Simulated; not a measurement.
## STM study: ScAl3(100) (Pm-3m bulk, the cell from a database of computed structures, not from a measurement, 6 atomic planes (those closer than 0.6 Å count as one), 10 Å, ScAl-terminated)

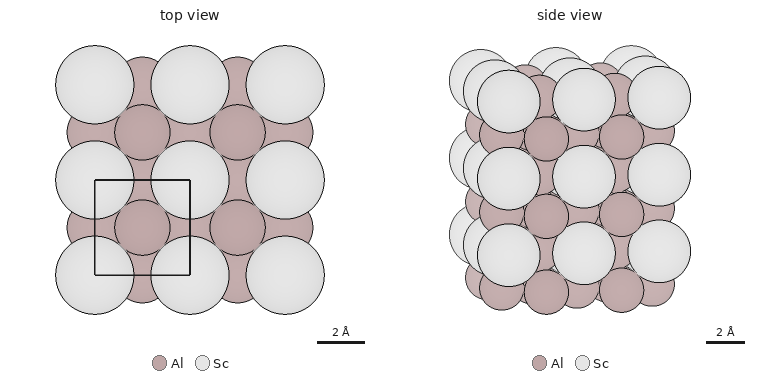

The relaxed structure from above and from the side.

Theory: DFT PBE, scalar-relativistic, plane waves, PAW. Cutoff 420 eV, 18 × 18 k-points, Gaussian smearing 0.1 eV, dipole correction. The slab is a cut without reconstruction beyond its cell, at the source's lattice constants, with its lower half held fixed and the rest relaxed. No spin polarisation. The run warns that the functional's potential is rough in the thin density of the vacuum, where the tip is; weak contrasts and barriers may feel it.

The STM signal is simulated in the Tersoff–Hamann approximation. Bias windows are sharp sums over the levels of the k mesh.

```
CELL_PARAMETERS angstrom
4.08781 0.00000 0.00000
0.00000 4.08781 0.00000
0.00000 0.00000 30.21952
ATOMIC_POSITIONS crystal
Al 0.00000 0.50000 0.33091
Al 0.50000 0.00000 0.33091
Sc 0.00000 0.00000 0.39855
Al 0.50000 0.50000 0.39855
Al 0.00000 0.50000 0.46618
Al 0.50000 0.00000 0.46618
Sc 0.00000 0.00000 0.53524
Al 0.50000 0.50000 0.53495
Al 0.00000 0.50000 0.60429
Al 0.50000 0.00000 0.60429
Sc 0.00000 0.00000 0.67270
Al 0.50000 0.50000 0.66929
```

The last single point, restarted from the relaxation's density, took 5.7 min on 1 thread of Arm Neoverse N1, on a shared host, peak memory 1.1 GiB.

Part 1: One image

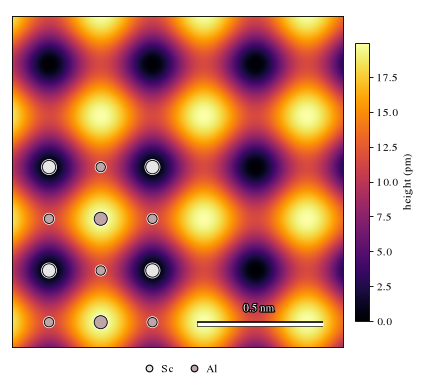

Constant-current image at a set point of 4.0 × 10⁻⁵ e/Å³ of this surface, sample bias −2.00 V. The atoms seen from above are drawn over one corner (deeper ones smaller).

**What lies under the maxima and minima of this image?**

The brightest spots lie over the top Al atoms; the darkest points are over the top Sc atoms. The corrugation is 20 pm at a mean tip height of 4.5 Å.

Part 2: Approach curves

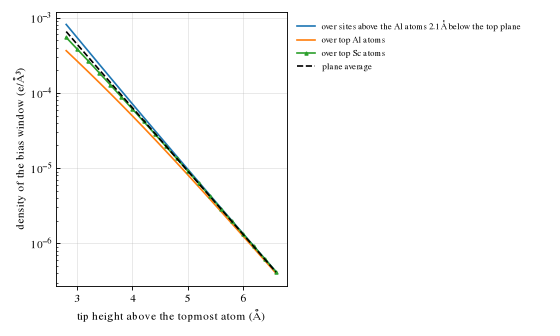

Approach curves over this surface at a sample bias of +0.50 V.

**How fast does the current decay, and what apparent barrier height does that imply?**

Near 4 Å the plane average falls as exp(−1.93 z/Å), a factor of 6.9 per ångström, which gives an apparent barrier of 3.6 eV (0.952 eV Å² times the slope squared). The vacuum level lies 3.65 eV above zero bias. The upper edge of the window lies 3.15 eV under it. The apparent barrier is above 3.15 eV. At 4 Å the 0.25 eV of states nearest the upper edge carry 53 % of the density.

Part 3: States by depth

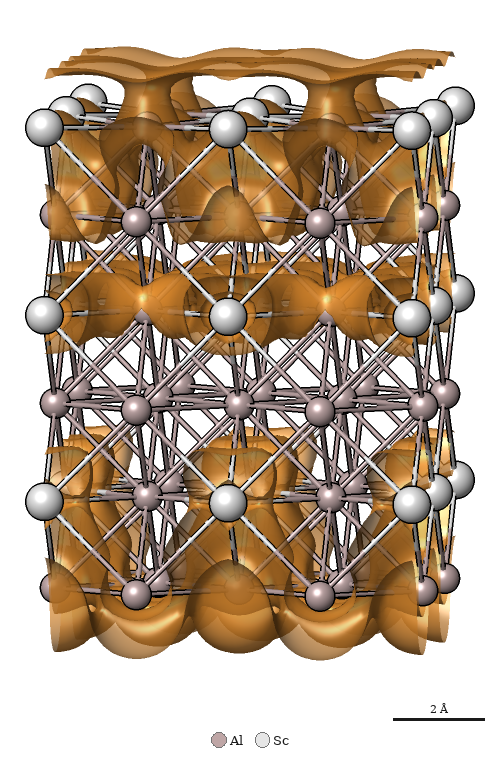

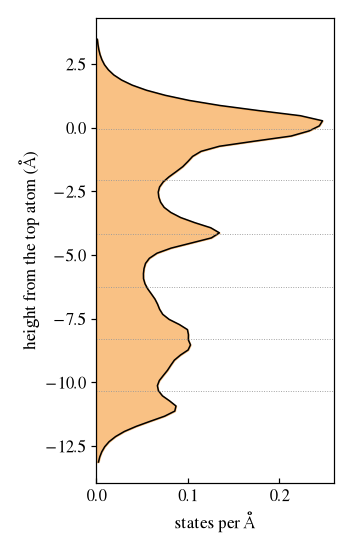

Density of all states between 0.00 and +0.25 eV (zero: the Fermi level) of this surface: orange isosurface at 5.5 × 10⁻³ e/Å³, seen from the side, and the full density summed over planes, the part near the nuclei included (dotted lines mark the atomic planes).

The first picture shows the smooth PAW orbitals' density alone, which lacks about 12 % of these states' charge, near the nuclei; the shares below count all of it.

**Where in the slab do these states sit?**

The window holds 1.3 states per cell. Shares by plane (space cut midway between planes), top to bottom: ScAl 34 %, Al (2 atoms) 12 %, ScAl 15 %, Al (2 atoms) 9 %, ScAl 15 %, Al (2 atoms) 15 %; the outer planes' shares include the vacuum, and density in a gap between layers is shared out between the planes on either side.

Part 4: Bias series

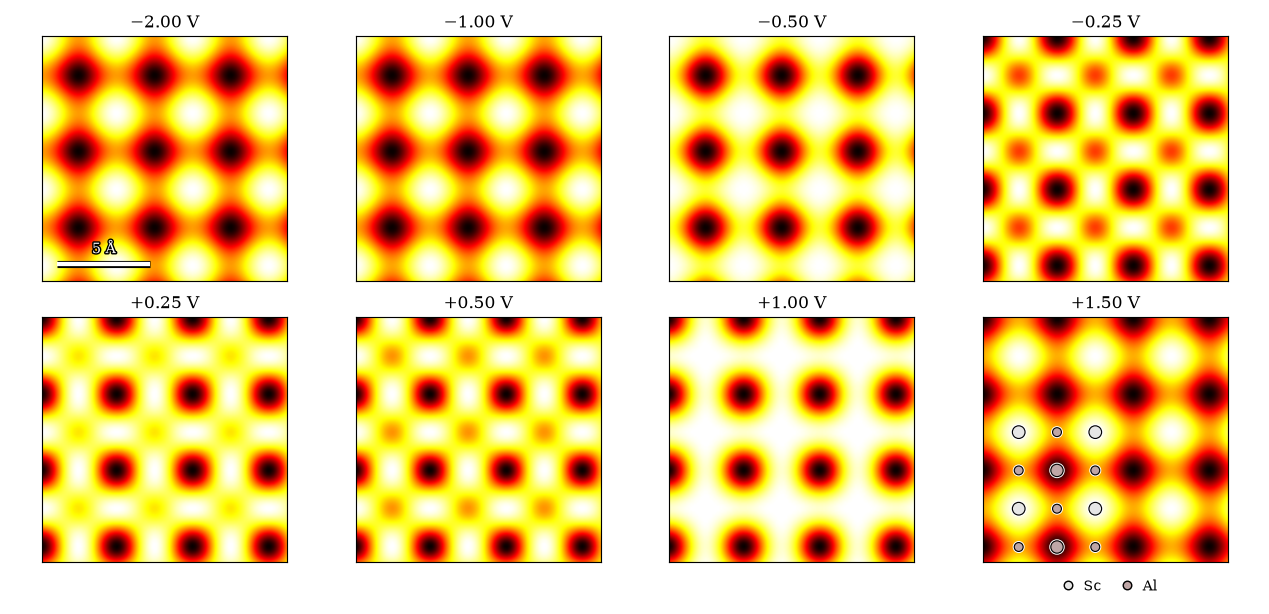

Constant-current images of this surface at 8 sample biases, each on its own colour scale; the last has the atoms seen from above drawn over one corner (deeper ones smaller).

**How do the images change with bias?**

| bias | set point (e/Å³) | corrugation | brightest over |
| --- | --- | --- | --- |
| −2.00 V | 3.6 × 10⁻⁴ | 33 pm | top Al atoms |
| −1.00 V | 1.9 × 10⁻⁴ | 27 pm | top Al atoms |
| −0.50 V | 8.5 × 10⁻⁵ | 10 pm | top Al atoms |
| −0.25 V | 4.8 × 10⁻⁵ | 5 pm | sites above the Al atoms 2.1 Å below the top plane |
| +0.25 V | 7.7 × 10⁻⁵ | 20 pm | sites above the Al atoms 2.1 Å below the top plane |
| +0.50 V | 1.7 × 10⁻⁴ | 30 pm | sites above the Al atoms 2.1 Å below the top plane |
| +1.00 V | 4.0 × 10⁻⁴ | 28 pm | top Sc atoms |
| +1.50 V | 1.2 × 10⁻³ | 51 pm | top Sc atoms |

The slab has states at the Fermi level, so this model gives a current down to small biases. Its work function (top face) is 3.65 eV.

The weakest contrasts here depend on the k mesh and on the tip.
